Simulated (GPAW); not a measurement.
# Se K ELNES/XANES of Se on a S site in Ta2CS2 from DFT, part 2 of 3

Aim: near-edge spectra at the defect, next to it and farther off in Se on a S site in Ta2CS2.

GPAW 26.7.0; X-ray absorption from dipole matrix elements to empty bands, plane-wave PAW PBE.

So far. Step 3 (The field without a hole): The mesh shows no gap, so the system is treated as a metal and the core electron is put at the Fermi level (neutral cell).

## Step 5: Spectrum with XCH, Se atom 9

The holes are 6.6 Å apart. In GPAW the data set carries the hole's charge, so charge=0 means a charged cell and charge=-1 a neutral one. The excited electron is kept in the cell, where it fills the lowest empty states and screens the hole. After the field has converged, empty bands are computed with the density fixed and the dipole matrix elements are summed.

The absorber has 3 Ta at 2.62 Å (pyramidal; the defect atom itself).

xas.py reads:

```python
import numpy as np
from ase import Atoms
from ase.parallel import parprint, paropen
from gpaw import GPAW, PW, FermiDirac, Mixer, MixerDif, setup_paths
from gpaw.test import gen
setup_paths.insert(0, '.')
gen('Se', name='fch1s', xcname='PBE', corehole=(1, 0, 1), write_xml=True)
from gpaw.mpi import world
world.barrier()

atoms = Atoms('Ta8SeS7C4',
    cell=[[3.28676452, -5.69284314, 0],
     [-6.57352904, 0, 0],
     [0, 0, -8.82369465]],
    scaled_positions=[[0.6659381, 0.8344337, 0.8673169],
     [0.6657743, 0.3311255, 0.8673338],
     [0.1692334, 0.8344374, 0.8673796],
     [0.1668919, 0.333337, 0.8672809],
     [0.8335539, 0.6666915, 0.1343158],
     [0.8346034, 0.1672219, 0.1352992],
     [0.3330513, 0.6656242, 0.1352983],
     [0.3329787, 0.1672294, 0.1353035],
     [0.8338798, 0.6666844, 0.6635564],
     [0.8336506, 0.1667121, 0.6827251],
     [0.3337347, 0.6665966, 0.6827219],
     [0.3335432, 0.166711, 0.68274],
     [0.6669298, 0.8333005, 0.3188828],
     [0.6668584, 0.3334944, 0.31887],
     [0.166724, 0.8332828, 0.3188577],
     [0.166786, 0.3333428, 0.3195881],
     [0.0001056, 0.9997602, 0.0004182],
     [0.0001118, 0.5001513, 0.0004269],
     [0.5002284, 0.9999692, 0.0014289],
     [0.5004951, 0.5001317, 0.0004101]],
    pbc=True)
atoms.calc = calc = GPAW(legacy_gpaw=True, mode=PW(400, force_complex_dtype=True), xc='PBE', setups={8: 'fch1s'},
    kpts={'size': (3, 3, 2), 'gamma': True}, occupations=FermiDirac(0.1),
    charge=-1, mixer=Mixer(0.1, 5, 50), maxiter=150,
    convergence={'density': 0.0001, 'eigenstates': 1e-6}, txt='scf.txt')
energy = atoms.get_potential_energy() + calc.get_reference_energy()
ef = calc.get_fermi_level()
out = dict(energy=energy, fermi=ef, forces=atoms.get_forces().tolist())
parprint(f'all-electron energy {energy:.4f} eV, Fermi level {ef:.4f} eV')
ev = np.array([[calc.get_eigenvalues(k, s) for k in range(len(calc.get_ibz_k_points()))] for s in range(calc.get_number_of_spins())])
out['homo'], out['lumo'], out['counts'] = ev[ev < ef].max(), ev[ev > ef].min(), sorted(set((ev < ef).sum((0, 2)).tolist()))
out['filled'] = (ev[:, 0] < ef).sum(1).tolist()

from ase.units import Ha
from gpaw.xas import dipole_matrix_elements
nb = int(calc.get_number_of_electrons() / 2) + 195
top, nb = nb, nb + 8 + nb // 12
nscf = calc.fixed_density(kpts={'size': (3, 3, 2), 'gamma': True}, nbands=nb,
    convergence={'bands': top, 'eigenstates': 5e-3}, maxiter=60, txt='nscf.txt')
cell = atoms.cell.array
ops = [cell.T @ U.T @ np.linalg.inv(cell.T) for U in nscf.wfs.kd.symmetry.op_scc]
E = np.arange(-6, 28, 0.1)
fwhm = np.interp(E, [4, 25], [2.33, 3.5])
Y, X, zero, highest = 0, 0, 1e9, 1e9
for spin in range(nscf.get_number_of_spins()):
    wfs = nscf.wfs
    mine = wfs.bd.get_slice()  # this rank's bands
    A = dipole_matrix_elements(wfs.setups[8])
    eps = np.zeros((wfs.kd.nibzkpts, nb))
    d = np.zeros((3, A.shape[1], wfs.kd.nibzkpts, nb), complex)
    for kpt in wfs.kpt_u:
        if kpt.s == spin and 8 in kpt.P_ani:
            eps[kpt.k, mine] = kpt.eps_n * Ha
            d[:, :, kpt.k, mine] = (kpt.weight * wfs.nspins / 2) ** 0.5 * np.inner(A, kpt.P_ani[8])
    world.sum(eps)
    world.sum(d)
    T = np.einsum('amkn,bmkn->abkn', d, d.conj()).real
    T = sum(np.einsum('ai,ijkn,bj->abkn', R, T, R) for R in ops) / len(ops)
    empty = eps > ef
    zero, highest = min(zero, eps[empty].min()), min(highest, eps[:, top - 1].min())
    lines = [(eps, T, empty)] if spin == 0 else lines + [(eps, T, empty)]
for eps, T, empty in lines:
    f = np.einsum('aakn->akn', T).reshape(3, -1)
    x = eps.ravel() - zero
    w = np.interp(x, E, fwhm) / 2.35482
    g = np.exp(-0.5 * ((E[:, None] - x) / w) ** 2) / (w * (2 * np.pi) ** 0.5)
    Y = Y + (f * empty.ravel()) @ g.T
    X = X + (f * ~empty.ravel()) @ g.T
out.update(E=E.round(2).tolist(), xas=Y.tolist(), xes=X.tolist(), zero=zero, valid=highest - zero, nk=len(eps), nb=nb)
for i in range(0, len(E), 10):
    parprint(f'{E[i]:7.2f}', *(f'{v:10.3e}' for v in Y[:, i]))
import json
with paropen('out.json', 'w') as f:
    json.dump(out, f)
```

On the command line:

```sh
$ OMP_NUM_THREADS=1 mpirun -n 4 gpaw python xas.py
```

Numbers of over 12 decimals in the logs are rounded to 6 here.

Output:

```text
Input parameters:
  charge: -1
  convergence: {density: 0.0001,
                eigenstates: 1e-06}
  kpts: {gamma: True,
         size: (3, 3, 2)}
  maxiter: 150
  mixer: {backend: pulay,
          beta: 0.1,
          method: separate,
          nmaxold: 5,
          weight: 50}
  mode: {ecut: 400.0,
         force_complex_dtype: True,
         name: pw}
  occupations: {fixmagmom: False,
                name: fermi-dirac,
                width: 0.1}
  setups: {8: fch1s}
  xc: PBE

Initialize ...

[... PAW data sets ...]

Reference energy: -3526893.608173  # eV

Spin-paired calculation

[... convergence settings ...]
Symmetries present (total): 1
  [... symmetry matrices ...]

18 k-points: 3 x 3 x 2 Monkhorst-Pack grid + [0.000000,0.000000,1/4]
10 k-points in the irreducible part of the Brillouin zone
       k-points in crystal coordinates                weights
   0:     0.00000000    0.00000000    0.00000000          1/18
   1:     0.00000000    0.00000000    0.50000000          1/18
   2:     0.00000000    0.33333333    0.00000000          2/18
   3:     0.00000000    0.33333333    0.50000000          2/18
   4:     0.33333333   -0.33333333    0.00000000          2/18
   5:     0.33333333   -0.33333333    0.50000000          2/18
   6:     0.33333333    0.00000000    0.00000000          2/18
   7:     0.33333333    0.00000000    0.50000000          2/18
   8:     0.33333333    0.33333333    0.00000000          2/18
   9:     0.33333333    0.33333333    0.50000000          2/18

Wave functions: Plane wave expansion
  Cutoff energy: 400.000 eV
  Number of coefficients (min, max): 5940, 6028
  Pulay-stress correction: 0.000000 eV/Ang^3 (de/decut=0.000000)
  Using FFTW library
  Wavefunction extrapolation:
    Improved wavefunction reuse through dual PAW basis

Occupation numbers: Fermi-Dirac:
  width: 0.1000  # eV

Eigensolver
   Davidson(niter=2)

Densities:
  Coarse grid: 32*32*42 grid
  Fine grid: 64*64*84 grid
  Total Charge: 0.000000

Density mixing:
  Method: separate
  Backend: pulay
  Linear mixing parameter: 0.1
  old densities: 5
  Width of damping distribution: 1.1
  Damping of long wavelength oscillations: 50

[... Hamiltonian set-up ...]
Number of atoms: 20
Number of atomic orbitals: 152
Number of bands in calculation: 106
Number of valence electrons: 169
Bands to converge: occupied

... initialized

Initializing position-dependent things.

Density initialized from atomic densities
Creating initial wave functions:
  106 bands from LCAO basis set

          C       C
            C       C
                 Ta      Ta
             S       S
                   Ta      Ta
                S       S

                 S       S
             Ta    SeTa    S

                Ta      Ta

Atomic positions and initial magnetic moments

Positions:
   0 Ta    -3.296392   -3.791081   -7.652939    ( 0.0000,  0.0000,  0.0000)
   1 Ta     0.011580   -3.790149   -7.653089    ( 0.0000,  0.0000,  0.0000)
   2 Ta    -4.928968   -0.963419   -7.653493    ( 0.0000,  0.0000,  0.0000)
   3 Ta    -1.642666   -0.950089   -7.652622    ( 0.0000,  0.0000,  0.0000)
   4 Ta    -1.642821   -4.745292   -1.185162    ( 0.0000,  0.0000,  0.0000)
   5 Ta     1.643907   -4.751266   -1.193839    ( 0.0000,  0.0000,  0.0000)
   6 Ta    -3.280839   -1.896009   -1.193831    ( 0.0000,  0.0000,  0.0000)
[...]
17 C     -3.287392   -0.000636   -0.003767    ( 0.0000,  0.0000,  0.0000)
  18 C     -4.929194   -2.847722   -0.012608    ( 0.0000,  0.0000,  0.0000)
  19 C     -1.642621   -2.849240   -0.003619    ( 0.0000,  0.0000,  0.0000)

Unit cell:
           periodic     x           y           z      points  spacing
  1. axis:    yes    3.286765   -5.692843    0.000000    32     0.1779
  2. axis:    yes   -6.573529    0.000000    0.000000    32     0.1779
  3. axis:    yes    0.000000    0.000000   -8.823695    42     0.2101

  Lengths:   6.573529   6.573529   8.823695
  Angles:   90.000000  90.000000 120.000000

Effective grid spacing dv^(1/3) = 0.1973

iter:   1  -189.663536
iter:   2  -181.952010   -0.65  -1.04
iter:   3  -177.200778   -0.43  -1.15
iter:   4  -176.698332   -0.88  -1.37
iter:   5  -176.688901   -1.56  -1.52
iter:   6  -176.845720   -1.93  -1.66
iter:   7  -176.801945   -2.11  -2.02
iter:   8  -176.761156   -3.18  -2.31
iter:   9  -176.753078c  -2.79  -2.47
iter:  10  -176.748254c  -3.02  -2.66
iter:  11  -176.745936c  -4.39  -2.95
iter:  12  -176.745908c  -3.86  -3.08
iter:  13  -176.745314c  -4.89  -3.16
iter:  14  -176.745310c  -5.57  -3.59
iter:  15  -176.745287c  -6.25c -3.76
iter:  16  -176.745270c  -6.23c -3.94
iter:  17  -176.745272c  -6.90c -4.18c

Converged after 17 iterations.

Dipole moment: (0.128297, -1.080160, 0.915817) |e|*Ang

Energy contributions relative to reference atoms: (reference = -3526893.608173)

Kinetic:       +159.759544
Potential:     -176.216723
External:        +0.000000
XC:            -158.853040
Entropy (-ST):   -0.096670
Local:           -1.386718
SIC:             +0.000000
--------------------------
Free energy:   -176.793607
Extrapolated:  -176.745272

Showing only first 2 kpts
 Kpt  Band  Eigenvalues  Occupancy
  0    82      8.40407    1.99873
  0    83      8.77715    1.94848
  0    84      8.77754    1.94828
  0    85      8.93245    1.77786

  1    82      8.41195    1.99863
  1    83      8.71000    1.97334
  1    84      8.71075    1.97314
[...]
Fermi level: 9.14043

No gap
No difference between direct/indirect transitions

Forces in eV/Ang:
  0 Ta   -0.75641    0.44074   -0.60223
  1 Ta    0.75560    0.43392   -0.60250
  2 Ta   -0.00380   -0.86735   -0.59618
  3 Ta   -0.00004   -0.00230    0.06212
  4 Ta    0.00124   -0.00063    0.07513
  5 Ta   -0.00078    0.04434    0.09687
  6 Ta   -0.03396   -0.02100    0.09542
[...]
17 C     0.01096   -0.00455   -0.00037
 18 C    -0.00207   -0.00586    0.17360
 19 C    -0.00143    0.01166   -0.00202
Scalar-relativistic atomic PBE calculation for Se (Selenium, Z=34)
Core hole in 1s state (1s occupation: 1.0)
600 radial gridpoints.
|------------------------------------------------|
|------------------------------------------------|
[... the atom generator's iteration count ...]

Energy contributions:
-------------------------
Kinetic:    +1995.332652
XC:           -77.338929
Potential:  -3880.415820
-------------------------
Total:      -1962.422097

state      eigenvalue         ekin         rmax
-----------------------------------------------
1s^1.0 :  -474.645999   596.265971        0.029
2s^2.0 :   -62.888667   119.745014        0.161
2p^6.0 :   -56.461753   117.818727        0.128
3s^2.0 :    -8.979962    28.652734        0.489
3p^6.0 :    -6.776424    26.375695        0.482
3d^10.0:    -2.889029    21.572423        0.430
4s^2.0 :    -1.099374     4.413458        1.422
4p^4.0 :    -0.643622     3.138376        1.627
-----------------------------------------------
(units: Bohr and Hartree)

Generating PAW setup
Kinetic energy of the core from tauc = 1996.400626
Cutoffs:
rc(s)=1.600
rc(p)=1.900
rc(d)=1.600
rc(vbar)=1.440
rc(comp)=1.600
rc(nct)=1.900

Kinetic energy of the core states: 1973.952231
Charge: 1.0
Core electrons: 27.0
Valence electrons: 6.0
Pseudo-core charge: 0.683671
Shape function alpha=3.906
Pseudo-electron charge 7.110734
state    eigenvalue         norm
--------------------------------
4s(2) :    -1.099374     1.141074
*s    :    -0.099374
4p(4) :    -0.643622     1.036229
*p    :     0.356378
*d    :     0.000000
--------------------------------

Diagonalizing with gridspacing h=0.050

state   all-electron     PAW
-------------------------------
4s:      -1.099374    -1.100023
4p:      -0.643622    -0.644201
*d:                   -0.133486
*f:                   -0.018142
-------------------------------
all-electron energy -3527070.3534 eV, Fermi level 9.1404 eV
[...]
25.00  1.008e-07  1.007e-07  9.333e-08
  26.00  9.588e-08  9.583e-08  8.622e-08
  27.00  8.426e-08  8.423e-08  8.190e-08
```

Elapsed: 6.1 min, on 4 MPI ranks of AMD EPYC (Zen 3), shared host; peak memory 0.46 GiB; 23 min of CPU time.

The Se K spectrum, Se atom 9, excited-electron core hole (neutral cell) (energy from the lowest empty level; intensity scaled to a mean of 1 over the first 20 eV):

```csv
E (eV),isotropic,ε ∥ x,ε ∥ z
-2.0,0.02,0.02,0.01
-0.5,0.29,0.32,0.21
1.0,0.92,1.01,0.73
2.5,1.30,1.44,1.04
4.0,0.96,0.76,1.37
5.5,0.95,0.60,1.64
7.0,0.96,0.79,1.30
8.5,1.10,0.99,1.31
10.0,1.32,1.31,1.32
11.5,1.40,1.51,1.18
13.0,1.13,1.22,0.95
14.5,0.79,0.81,0.74
16.0,0.65,0.68,0.61
17.5,0.72,0.77,0.61
19.0,0.87,0.98,0.66
20.5,1.02,1.11,0.85
22.0,1.07,1.01,1.18
23.5,1.16,1.10,1.29
25.0,1.21,1.24,1.15
26.5,1.09,1.11,1.03
```

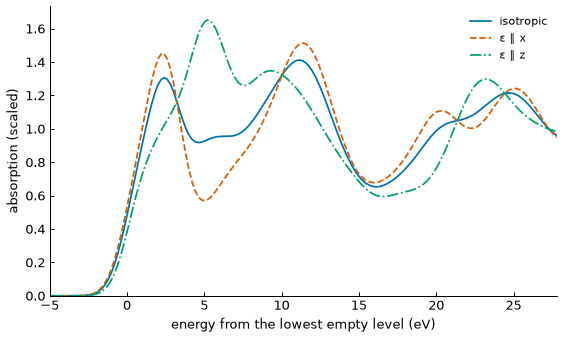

The Se K edge, Se atom 9, excited-electron core hole (neutral cell): main maxima at 2.4, 11.2 and 24.6 eV.

Main maxima below 27 eV (height): 2.4 eV (1.31), 11.2 eV (1.41) and 24.6 eV (1.22). A K edge sees empty p states; the first features are Se p mixed into the empty d states of the Ta neighbours, and the broad ones above probably into the cations' higher empty bands.

The energy difference (zero at 12693 eV) isn't read as a photon energy: for so heavy an absorber the terms left out (the hole's spin, the functional's error) amount to tens of eV or more.

## Step 6: Cell without a hole, the energy reference

The absorbing element, whose data set is made anew, changes for the next run, so it gets a reference energy of its own.

scf.py reads:

```python
import numpy as np
from ase import Atoms
from ase.parallel import parprint, paropen
from gpaw import GPAW, PW, FermiDirac, Mixer, MixerDif, setup_paths
from gpaw.test import gen
setup_paths.insert(0, '.')
gen('S', name='nch1s', xcname='PBE', corehole=(1, 0, 0), write_xml=True)
from gpaw.mpi import world
world.barrier()

atoms = Atoms('Ta8SeS7C4',
    cell=[[3.28676452, -5.69284314, 0],
     [-6.57352904, 0, 0],
     [0, 0, -8.82369465]],
    scaled_positions=[[0.6659381, 0.8344337, 0.8673169],
     [0.6657743, 0.3311255, 0.8673338],
     [0.1692334, 0.8344374, 0.8673796],
     [0.1668919, 0.333337, 0.8672809],
     [0.8335539, 0.6666915, 0.1343158],
     [0.8346034, 0.1672219, 0.1352992],
     [0.3330513, 0.6656242, 0.1352983],
     [0.3329787, 0.1672294, 0.1353035],
     [0.8338798, 0.6666844, 0.6635564],
     [0.8336506, 0.1667121, 0.6827251],
     [0.3337347, 0.6665966, 0.6827219],
     [0.3335432, 0.166711, 0.68274],
     [0.6669298, 0.8333005, 0.3188828],
     [0.6668584, 0.3334944, 0.31887],
     [0.166724, 0.8332828, 0.3188577],
     [0.166786, 0.3333428, 0.3195881],
     [0.0001056, 0.9997602, 0.0004182],
     [0.0001118, 0.5001513, 0.0004269],
     [0.5002284, 0.9999692, 0.0014289],
     [0.5004951, 0.5001317, 0.0004101]],
    pbc=True)
atoms.calc = calc = GPAW(legacy_gpaw=True, mode=PW(400, force_complex_dtype=True), xc='PBE', setups={9: 'nch1s'},
    kpts={'size': (3, 3, 2), 'gamma': True}, occupations=FermiDirac(0.1),
    charge=0, mixer=Mixer(0.1, 5, 50), maxiter=150,
    convergence={'density': 0.0001, 'eigenstates': 1e-6}, txt='scf.txt')
energy = atoms.get_potential_energy() + calc.get_reference_energy()
ef = calc.get_fermi_level()
out = dict(energy=energy, fermi=ef, forces=atoms.get_forces().tolist())
parprint(f'all-electron energy {energy:.4f} eV, Fermi level {ef:.4f} eV')
ev = np.array([[calc.get_eigenvalues(k, s) for k in range(len(calc.get_ibz_k_points()))] for s in range(calc.get_number_of_spins())])
out['homo'], out['lumo'], out['counts'] = ev[ev < ef].max(), ev[ev > ef].min(), sorted(set((ev < ef).sum((0, 2)).tolist()))
out['filled'] = (ev[:, 0] < ef).sum(1).tolist()
import json
with paropen('out.json', 'w') as f:
    json.dump(out, f)
```

On the command line:

```sh
$ OMP_NUM_THREADS=1 mpirun -n 4 gpaw python scf.py
```

Output:

```text
Input parameters:
  convergence: {density: 0.0001,
                eigenstates: 1e-06}
  kpts: {gamma: True,
         size: (3, 3, 2)}
  maxiter: 150
  mixer: {backend: pulay,
          beta: 0.1,
          method: separate,
          nmaxold: 5,
          weight: 50}
  mode: {ecut: 400.0,
         force_complex_dtype: True,
         name: pw}
  occupations: {fixmagmom: False,
                name: fermi-dirac,
[...]
3s(2) :    -0.634076     1.192540
*s    :     0.365924
3p(4) :    -0.257545     0.999977
*p    :     0.742455
*d    :     0.000000
--------------------------------

Diagonalizing with gridspacing h=0.050

state   all-electron     PAW
-------------------------------
3s:      -0.634076    -0.634693
3p:      -0.257545    -0.257957
*d:                    0.042231
*f:                    0.074234
-------------------------------
all-electron energy -3539762.9754 eV, Fermi level 8.9220 eV
[key lines of the parts left out:]
Converged after 16 iterations.
Dipole moment: (0.203958, -0.913407, 0.974446) |e|*Ang
Free energy:   -166.154021
Fermi level: 8.92203
```

Wall time 2.2 min (4 MPI ranks); peak memory 0.31 GiB.

Reference energy: -3539762.975 eV with the cores included.

(Part 2 of 3 ends here.)

[Banner, clock and machine lines of the logs are left out without a mark of their own.]

[Logs are printed without paths, hosts, clocks, repeated set-up lines and the standing remarks that a program may print on its own settings, such as how far it seeks lower states.]

[Hosts, paths, dates, database ids (printed as entryN), source tags and the programs' standing remarks are cut or masked in the printed files.]

[Lists of maxima count a maximum above −3 eV only where it reaches 4 % of the highest in the window and stands out from its surroundings by 2 % of it (1.5 % where it reaches 55 %); shoulders and weaker maxima are passed over, and of the rest the first, up to two pre-edge ones and the few strongest are named.]
